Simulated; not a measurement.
# Which transitions make the dielectric constant of CdSe?

CdSe, cubic, space group F4̄3m (No. 216), a = 6.050 Å. The program computed the response with PBEsol and spin–orbit coupling, for independent particles, on a mesh of 10 × 10 × 10 k-points with the bands interpolated in between, with Gaussian lines of 0.17 eV full width.

By the Kramers–Kronig relation, ε₂ at all energies fixes ε₁ at zero, which with the ions held still is ε∞.

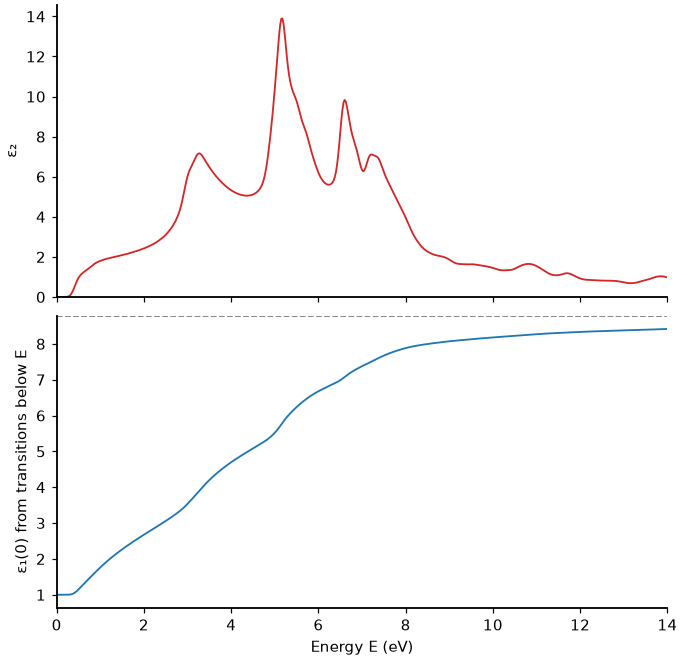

The lower curve adds up the transitions by ε₁(0) = 1 + (2/π) ∫ ε₂(E)/E dE, from zero to the energy on the axis. The dashed line marks where the run's own curve of ε₁ starts, 8.79. Half of what exceeds 1 is reached at 4.2 eV; transitions above 8 eV add 0.91. The integral ends at 8.42, so a small part comes from transitions beyond the plot. Weighted with E instead of 1/E, the same integral counts electrons: up to 14 eV it comes to 7.5 electrons for each CdSe.

Local fields, left out here, as a rule lower ε∞. The attraction between electron and hole is left out; it would move strength to lower energies. PBEsol as a rule gives too small a gap, and with it too large a dielectric constant.

Cost of the run (SCF, optical response and bands, PBEsol, spin-orbit, CdSe, 2 atoms, k-mesh 6×6×6, cutoff 420 eV, dense mesh 10×10×10): 44 s of wall time on 8 threads of Arm Neoverse V1, shared host.
